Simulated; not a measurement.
# NbPO5 (P4/nmm): the host for defect calculations, part 2 of 3

Aim: the runs on the perfect crystal NbPO5 (P4/nmm) that a defect calculation needs first.

Plane-wave PAW DFT, LDA; relaxation of the host's cell and atoms (the session's first sound run).

So far: Starting point; Host cell relaxation; Primitive cell on a dense mesh.

### 4. Self-consistent run

This step: plane-wave PAW DFT, LDA; single point of the defect-free supercell, a test of its k-points.

System of this step: NbPO5 (P4/nmm). The cell holds 56 atoms: 8 Nb, 8 P and 40 O. Cell: a = 9.057 Å, b = 9.057 Å, c = 7.972 Å, α = 90.0°, β = 90.0°, γ = 90.0°.

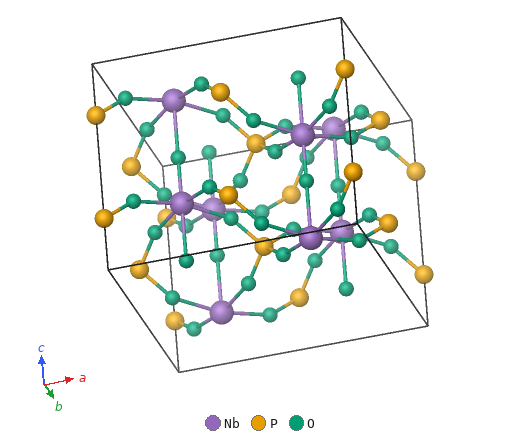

The cell of this step (niobium purple, phosphorus orange, oxygen teal). Some periodic images of atoms are drawn too.

pristine.sampling/input.yaml

```yaml
crystal:
  lattice:
    - [6.4042496388, 6.4042496388, 0.0]
    - [-6.4042496388, 6.4042496388, 0.0]
    - [0.0, 0.0, 7.9715277539]
  atoms:
    - { symbol: Nb, position: [0.25, 0.75, 0.1102975562] }
    - { symbol: Nb, position: [0.75, 0.25, 0.1102975562] }
    - { symbol: Nb, position: [0.25, 0.25, 0.3897024438] }
    - { symbol: Nb, position: [0.75, 0.75, 0.3897024438] }
    - { symbol: P, position: [0.0, 0.0, 0.25] }
    - { symbol: P, position: [0.5, 0.5, 0.25] }
    - { symbol: P, position: [0.0, 0.5, 0.25] }
    - { symbol: P, position: [0.5, 0.0, 0.25] }
    - { symbol: O, position: [0.4025407469, 0.4025407469, 0.360014682] }
    - { symbol: O, position: [0.9025407469, 0.9025407469, 0.360014682] }
    - { symbol: O, position: [0.0974592531, 0.0974592531, 0.360014682] }
    - { symbol: O, position: [0.5974592531, 0.5974592531, 0.360014682] }
    - { symbol: O, position: [0.25, 0.25, 0.1127352749] }
    - { symbol: O, position: [0.75, 0.75, 0.1127352749] }
    - { symbol: O, position: [0.25, 0.75, 0.3872647251] }
    - { symbol: O, position: [0.75, 0.25, 0.3872647251] }
    - { symbol: O, position: [0.0974592531, 0.4025407469, 0.360014682] }
    - { symbol: O, position: [0.5974592531, 0.9025407469, 0.360014682] }
    - { symbol: O, position: [0.4025407469, 0.0974592531, 0.360014682] }
    - { symbol: O, position: [0.9025407469, 0.5974592531, 0.360014682] }
    - { symbol: O, position: [0.0974592531, 0.9025407469, 0.139985318] }
    - { symbol: O, position: [0.5974592531, 0.4025407469, 0.139985318] }
    - { symbol: O, position: [0.4025407469, 0.9025407469, 0.139985318] }
    - { symbol: O, position: [0.9025407469, 0.4025407469, 0.139985318] }
    - { symbol: O, position: [0.0974592531, 0.5974592531, 0.139985318] }
    - { symbol: O, position: [0.5974592531, 0.0974592531, 0.139985318] }
    - { symbol: O, position: [0.4025407469, 0.5974592531, 0.139985318] }
    - { symbol: O, position: [0.9025407469, 0.0974592531, 0.139985318] }
    - { symbol: Nb, position: [0.25, 0.75, 0.6102975562] }
    - { symbol: Nb, position: [0.75, 0.25, 0.6102975562] }
    - { symbol: Nb, position: [0.25, 0.25, 0.8897024438] }
    - { symbol: Nb, position: [0.75, 0.75, 0.8897024438] }
    - { symbol: P, position: [0.0, 0.0, 0.75] }
    - { symbol: P, position: [0.5, 0.5, 0.75] }
    - { symbol: P, position: [0.0, 0.5, 0.75] }
    - { symbol: P, position: [0.5, 0.0, 0.75] }
    - { symbol: O, position: [0.4025407469, 0.4025407469, 0.860014682] }
    - { symbol: O, position: [0.9025407469, 0.9025407469, 0.860014682] }
    - { symbol: O, position: [0.0974592531, 0.0974592531, 0.860014682] }
    - { symbol: O, position: [0.5974592531, 0.5974592531, 0.860014682] }
    - { symbol: O, position: [0.25, 0.25, 0.6127352749] }
    - { symbol: O, position: [0.75, 0.75, 0.6127352749] }
    - { symbol: O, position: [0.25, 0.75, 0.8872647251] }
    - { symbol: O, position: [0.75, 0.25, 0.8872647251] }
    - { symbol: O, position: [0.0974592531, 0.4025407469, 0.860014682] }
    - { symbol: O, position: [0.5974592531, 0.9025407469, 0.860014682] }
    - { symbol: O, position: [0.4025407469, 0.0974592531, 0.860014682] }
    - { symbol: O, position: [0.9025407469, 0.5974592531, 0.860014682] }
    - { symbol: O, position: [0.0974592531, 0.9025407469, 0.639985318] }
    - { symbol: O, position: [0.5974592531, 0.4025407469, 0.639985318] }
    - { symbol: O, position: [0.4025407469, 0.9025407469, 0.639985318] }
    - { symbol: O, position: [0.9025407469, 0.4025407469, 0.639985318] }
    - { symbol: O, position: [0.0974592531, 0.5974592531, 0.639985318] }
    - { symbol: O, position: [0.5974592531, 0.0974592531, 0.639985318] }
    - { symbol: O, position: [0.4025407469, 0.5974592531, 0.639985318] }
    - { symbol: O, position: [0.9025407469, 0.0974592531, 0.639985318] }
basis:
  ecutwfc: 420
  xc_grid: 2
hamiltonian:
  xc: lda
kpoints:
  mp_grid: { grid: [1, 1, 1] }
scf:
  occupations: { method: fermi_dirac, width: 0.01 }
  max_iter: 80
```

Run with:

```
$ dft run input.yaml --threads 4 --pin off --max-ram 7536MiB --backend cpu --events-out ev --progress --plain --runs-dir out
```

Numbers of over 12 decimals in the logs are rounded to 6 here.

Log:

```text
[...]
Crystal: 56 atoms, lattice volume = 653.895 Å³
Basis set: ecut = 420 eV, 12751 PW (Γ), exchange–correlation on 128×128×108 points (8 copies of the dense FFT grid, shifted against one another)
Bands: 248, of which v1, the nominal top of the filled ones, is band 192 counted from 1 (191 counted from 0)
Symmetry: 64 space group operations
[...]
k-points: 1
[...]
SCF iter   1: F=—  HF=-63598.088144 eV  |F-HF|=—  |Δ(HF+E_count)|=         —  Δρ=1.55e-2  dr2=1.30e0  ethr=1.77e-3  ⟨swp⟩=6.0  Hψ=1148  notcnv=0  defer=19
[...]
SCF iter   8: F=-63597.744271 eV  HF=-63597.744271 eV  |F-HF|=1.52e-8  |Δ(HF+E_count)|=   2.00e-7  Δρ=2.45e-6  dr2=3.81e-8  ethr=1.70e-10  ⟨swp⟩=3.0  Hψ=505  notcnv=0
SCF 1 converged in 8 iterations: F = -63597.744271 eV  dr2 = 3.81e-8
[...]
SCF converged after 8 iterations
Free energy (F): -63597.744271 eV
[...]
Internal energy: -63597.744271 eV  (E = F + TS)
E sigma→0 (E₀):  -63597.744271 eV
Fermi energy:    7.451303 eV
[...]
```

Elapsed: 3.3 s, on 4 threads of Intel Xeon Platinum 8259CL at 2.50GHz (Skylake/Cascade Lake), shared host; peak memory 0.8 GiB; 11 s of CPU time.

This step gave:

* energy over dense mesh: 0.04223 eV/atom

### 5. Defect free supercell relaxed from its symmetric sites

This cell, the one that will hold the defects, is built from the relaxed host. Its coarser k-points can move the atoms a little, so it is relaxed from the symmetric sites, as the reference for the test of stability.

This step: plane-wave PAW DFT, LDA; relaxation of the defect-free supercell from its symmetric sites.

pristine.symmetric/input.yaml, as its differences from pristine.sampling/input.yaml of step 4:

```diff
@@ -72 +72,12 @@
   max_iter: 80
+output:
+  forces: true
+relax:
+  f_tol: 0.01
+  max_steps: 60
+  escape_saddle: false
+checkpoint:
+  write: "../pristine.symmetric.run"
+  compress: false
+  write_wavefunctions: false
+  write_every: 100000
```

Log:

```text
[...]
Crystal: 56 atoms, lattice volume = 653.895 Å³
Basis set: ecut = 420 eV, 12751 PW (Γ), exchange–correlation on 128×128×108 points (8 copies of the dense FFT grid, shifted against one another)
Bands: 248, of which v1, the nominal top of the filled ones, is band 192 counted from 1 (191 counted from 0)
Symmetry: 64 space group operations
[...]
k-points: 1
[...]
SCF iter   1: F=—  HF=-63598.088151 eV  |F-HF|=—  |Δ(HF+E_count)|=         —  Δρ=1.55e-2  dr2=1.30e0  ethr=1.77e-3  ⟨swp⟩=6.0  Hψ=1148  notcnv=0  defer=19
[...]
SCF iter   7: F=-63597.744270 eV  HF=-63597.744270 eV  |F-HF|=2.61e-7  |Δ(HF+E_count)|=   2.76e-6  Δρ=1.36e-5  dr2=1.30e-6  ethr=6.51e-10  ⟨swp⟩=3.0  Hψ=952  notcnv=0
SCF 1 converged in 7 iterations: F = -63597.744270 eV  dr2 = 1.30e-6
[...]
relax step   1: F+E_penalty+E_count = -63597.74427006 eV  Δ(F+E_penalty+E_count) = +0.000e0 eV  max|allowed force component| = 5.524e-1 eV/Å  Δτ_max = 0.0000 Å  (7 SCF iters, dr2 threshold 2.50e-6 eV, accepted)
[...]
relax step   2: F+E_penalty+E_count = -63597.77190743 eV  Δ(F+E_penalty+E_count) = -2.764e-2 eV  max|allowed force component| = 3.356e-1 eV/Å  Δτ_max = 0.0074 Å  (4 SCF iters, dr2 threshold 1.91e-5 eV, accepted)
relax step   3: F+E_penalty+E_count = -63597.78780079 eV  Δ(F+E_penalty+E_count) = -1.589e-2 eV  max|allowed force component| = 3.360e-2 eV/Å  Δτ_max = 0.0098 Å  (5 SCF iters, dr2 threshold 7.04e-6 eV, accepted)
relax step   4: F+E_penalty+E_count = -63597.78788770 eV  Δ(F+E_penalty+E_count) = -8.691e-5 eV  max|allowed force component| = 3.325e-2 eV/Å  Δτ_max = 0.0007 Å  (6 SCF iters, accepted)
SCF iter   1: F=—  HF=-63597.786459 eV  |F-HF|=—  |Δ(HF+E_count)|=         —  Δρ=1.31e-4  dr2=1.41e-4  ethr=6.43e-7  ⟨swp⟩=2.0  Hψ=426  notcnv=0  defer=46
[...]
SCF iter   6: F=-63597.788294 eV  HF=-63597.788294 eV  |F-HF|=1.19e-9  |Δ(HF+E_count)|=   2.79e-8  Δρ=1.13e-6  dr2=7.91e-9  ethr=2.60e-11  ⟨swp⟩=4.0  Hψ=701  notcnv=0
SCF 5 converged in 6 iterations: F = -63597.788294 eV  dr2 = 7.91e-9
relax step   5: F+E_penalty+E_count = -63597.78829397 eV  Δ(F+E_penalty+E_count) = -4.063e-4 eV  max|allowed force component| = 9.481e-3 eV/Å  Δτ_max = 0.0007 Å  (6 SCF iters, accepted)
SCF converged after 6 iterations
Free energy (F): -63597.788294 eV
[...]
Internal energy: -63597.788294 eV  (E = F + TS)
E sigma→0 (E₀):  -63597.788294 eV
Fermi energy:    7.468338 eV
[...]
--- Forces (eV/Å), atoms counted from 1 ---
  atom   1  Nb    -0.00000000    -0.00000000     0.00288878
  atom   2  Nb    -0.00000000     0.00000000     0.00288878
  atom   3  Nb    -0.00000000     0.00000000    -0.00288878
  atom   4  Nb    -0.00000000     0.00000000    -0.00288878
  atom   5  P     -0.00000000     0.00000000     0.00000000
  atom   6  P     -0.00000000     0.00000000     0.00000000
  atom   7  P     -0.00000000    -0.00000000    -0.00000000
  atom   8  P     -0.00000000     0.00000000     0.00000000
  atom   9  O     -0.00000000    -0.00948112    -0.00409698
  atom  10  O     -0.00000000    -0.00948112    -0.00409698
  atom  11  O      0.00000000     0.00948112    -0.00409698
  atom  12  O      0.00000000     0.00948112    -0.00409698
  atom  13  O     -0.00000000    -0.00000000     0.00271276
  atom  14  O     -0.00000000     0.00000000     0.00271276
  atom  15  O     -0.00000000    -0.00000000    -0.00271276
  atom  16  O     -0.00000000     0.00000000    -0.00271276
  atom  17  O      0.00948112    -0.00000000    -0.00409698
  atom  18  O      0.00948112    -0.00000000    -0.00409698
  atom  19  O     -0.00948112     0.00000000    -0.00409698
  atom  20  O     -0.00948112    -0.00000000    -0.00409698
  atom  21  O      0.00948112    -0.00000000     0.00409698
  atom  22  O      0.00948112     0.00000000     0.00409698
  atom  23  O     -0.00000000    -0.00948112     0.00409698
  atom  24  O      0.00000000    -0.00948112     0.00409698
  atom  25  O      0.00000000     0.00948112     0.00409698
  atom  26  O      0.00000000     0.00948112     0.00409698
  atom  27  O     -0.00948112     0.00000000     0.00409698
  atom  28  O     -0.00948112    -0.00000000     0.00409698
  atom  29  Nb    -0.00000000     0.00000000     0.00288878
  atom  30  Nb    -0.00000000     0.00000000     0.00288878
  atom  31  Nb    -0.00000000     0.00000000    -0.00288878
  atom  32  Nb    -0.00000000     0.00000000    -0.00288878
  atom  33  P     -0.00000000    -0.00000000     0.00000000
  atom  34  P     -0.00000000     0.00000000    -0.00000000
  atom  35  P     -0.00000000    -0.00000000     0.00000000
  atom  36  P     -0.00000000     0.00000000    -0.00000000
  atom  37  O     -0.00000000    -0.00948112    -0.00409698
  atom  38  O     -0.00000000    -0.00948112    -0.00409698
  atom  39  O      0.00000000     0.00948112    -0.00409698
  atom  40  O     -0.00000000     0.00948112    -0.00409698
[...]
atom  45  O      0.00948112     0.00000000    -0.00409698
  atom  46  O      0.00948112    -0.00000000    -0.00409698
  atom  47  O     -0.00948112    -0.00000000    -0.00409698
  atom  48  O     -0.00948112    -0.00000000    -0.00409698
  atom  49  O      0.00948112    -0.00000000     0.00409698
  atom  50  O      0.00948112    -0.00000000     0.00409698
  atom  51  O     -0.00000000    -0.00948112     0.00409698
  atom  52  O     -0.00000000    -0.00948112     0.00409698
  atom  53  O      0.00000000     0.00948112     0.00409698
  atom  54  O      0.00000000     0.00948112     0.00409698
  atom  55  O     -0.00948112    -0.00000000     0.00409698
  atom  56  O     -0.00948112    -0.00000000     0.00409698
  max |Σ_I F_I| component: 6.94e-18 eV/Å
--- Relaxed structure (5 steps of the walk, 5 accepted, 0 SCFs on fresh bases) ---
  F+E_penalty+E_count = -63597.78829397 eV   max|allowed force component| = 9.481e-3 eV/Å
  atoms:
    - { symbol: Nb, position: [0.250000, 0.750000, 0.108186] }
    - { symbol: Nb, position: [0.750000, 0.250000, 0.108186] }
    - { symbol: Nb, position: [0.250000, 0.250000, 0.391814] }
    - { symbol: Nb, position: [0.750000, 0.750000, 0.391814] }
    - { symbol: P, position: [0, 0, 0.250000] }
    - { symbol: P, position: [0.500000, 0.500000, 0.250000] }
    - { symbol: P, position: [0.0, 0.500000, 0.250000] }
    - { symbol: P, position: [0.500000, 0.0, 0.250000] }
    - { symbol: O, position: [0.402419, 0.402419, 0.359760] }
    - { symbol: O, position: [0.902419, 0.902419, 0.359760] }
    - { symbol: O, position: [0.097581, 0.097581, 0.359760] }
    - { symbol: O, position: [0.597581, 0.597581, 0.359760] }
    - { symbol: O, position: [0.250000, 0.250000, 0.112465] }
    - { symbol: O, position: [0.750000, 0.750000, 0.112465] }
    - { symbol: O, position: [0.250000, 0.750000, 0.387535] }
    - { symbol: O, position: [0.750000, 0.250000, 0.387535] }
    - { symbol: O, position: [0.097581, 0.402419, 0.359760] }
    - { symbol: O, position: [0.597581, 0.902419, 0.359760] }
    - { symbol: O, position: [0.402419, 0.097581, 0.359760] }
    - { symbol: O, position: [0.902419, 0.597581, 0.359760] }
    - { symbol: O, position: [0.097581, 0.902419, 0.140240] }
    - { symbol: O, position: [0.597581, 0.402419, 0.140240] }
    - { symbol: O, position: [0.402419, 0.902419, 0.140240] }
    - { symbol: O, position: [0.902419, 0.402419, 0.140240] }
    - { symbol: O, position: [0.097581, 0.597581, 0.140240] }
    - { symbol: O, position: [0.597581, 0.097581, 0.140240] }
    - { symbol: O, position: [0.402419, 0.597581, 0.140240] }
    - { symbol: O, position: [0.902419, 0.097581, 0.140240] }
    - { symbol: Nb, position: [0.250000, 0.750000, 0.608186] }
    - { symbol: Nb, position: [0.750000, 0.250000, 0.608186] }
    - { symbol: Nb, position: [0.250000, 0.250000, 0.891814] }
    - { symbol: Nb, position: [0.750000, 0.750000, 0.891814] }
    - { symbol: P, position: [0, 0, 0.75] }
    - { symbol: P, position: [0.500000, 0.500000, 0.75] }
    - { symbol: P, position: [0.0, 0.500000, 0.75] }
    - { symbol: P, position: [0.500000, 0.0, 0.75] }
    - { symbol: O, position: [0.402419, 0.402419, 0.859760] }
    - { symbol: O, position: [0.902419, 0.902419, 0.859760] }
    - { symbol: O, position: [0.097581, 0.097581, 0.859760] }
    - { symbol: O, position: [0.597581, 0.597581, 0.859760] }
    - { symbol: O, position: [0.250000, 0.250000, 0.612465] }
    - { symbol: O, position: [0.750000, 0.750000, 0.612465] }
    - { symbol: O, position: [0.250000, 0.750000, 0.887535] }
    - { symbol: O, position: [0.750000, 0.250000, 0.887535] }
    - { symbol: O, position: [0.097581, 0.402419, 0.859760] }
    - { symbol: O, position: [0.597581, 0.902419, 0.859760] }
    - { symbol: O, position: [0.402419, 0.097581, 0.859760] }
    - { symbol: O, position: [0.902419, 0.597581, 0.859760] }
    - { symbol: O, position: [0.097581, 0.902419, 0.640240] }
    - { symbol: O, position: [0.597581, 0.402419, 0.640240] }
    - { symbol: O, position: [0.402419, 0.902419, 0.640240] }
    - { symbol: O, position: [0.902419, 0.402419, 0.640240] }
    - { symbol: O, position: [0.097581, 0.597581, 0.640240] }
    - { symbol: O, position: [0.597581, 0.097581, 0.640240] }
    - { symbol: O, position: [0.402419, 0.597581, 0.640240] }
    - { symbol: O, position: [0.902419, 0.097581, 0.640240] }
```

Wall time 12 s (4 threads); peak memory 0.82 GiB; 40 s of CPU time.

Step by step:

| step | energy less that of the first step (eV) | largest force component (eV/Å) |
| --- | --- | --- |
| 1 | 0.0000 | 0.5524 |
| 2 | -0.0276 | 0.3356 |
| 3 | -0.0435 | 0.0336 |
| 4 | -0.0436 | 0.0332 |
| 5 | -0.0440 | 0.0095 |

Forces are held to the 64 operations that the run works with; a distortion that breaks them can't arise in this run.

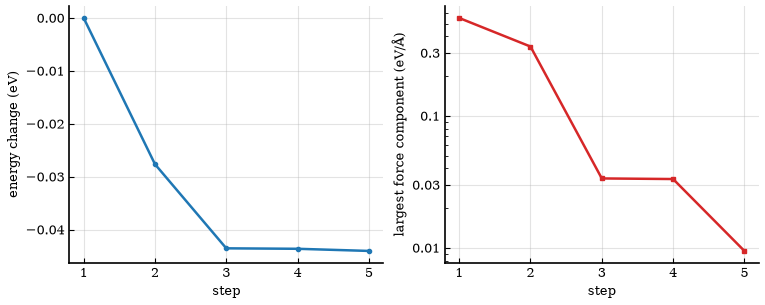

Energy and largest force along the relaxation.

The atoms that moved most (Å):

| atom | dx | dy | dz | length |
| --- | --- | --- | --- | --- |
| Nb30 | 0.000 | 0.000 | -0.017 | 0.017 |
| Nb29 | 0.000 | 0.000 | -0.017 | 0.017 |
| Nb1 | 0.000 | 0.000 | -0.017 | 0.017 |
| Nb2 | 0.000 | 0.000 | -0.017 | 0.017 |
| Nb3 | 0.000 | 0.000 | 0.017 | 0.017 |
| Nb4 | 0.000 | 0.000 | 0.017 | 0.017 |
| Nb32 | 0.000 | 0.000 | 0.017 | 0.017 |
| Nb31 | 0.000 | 0.000 | 0.017 | 0.017 |

The relaxation ends 0.8 meV an atom lower, with a largest force component of 0.0095 eV/Å.

(Part 2 of 3 ends here.)

[Logs are printed without paths, hosts, clocks, repeated set-up lines and the standing remarks that a program may print on its own settings, such as how far it seeks lower states.]

[Hosts, paths, dates, database ids (printed as entryN), source tags and the programs' standing remarks are cut or masked in the printed files.]

[Runs of the host that timed out are not shown.]

[For some hosts the program warned that the k-mesh of the response run may be too coarse for force constants and the static dielectric constant; such warnings are not always shown.]
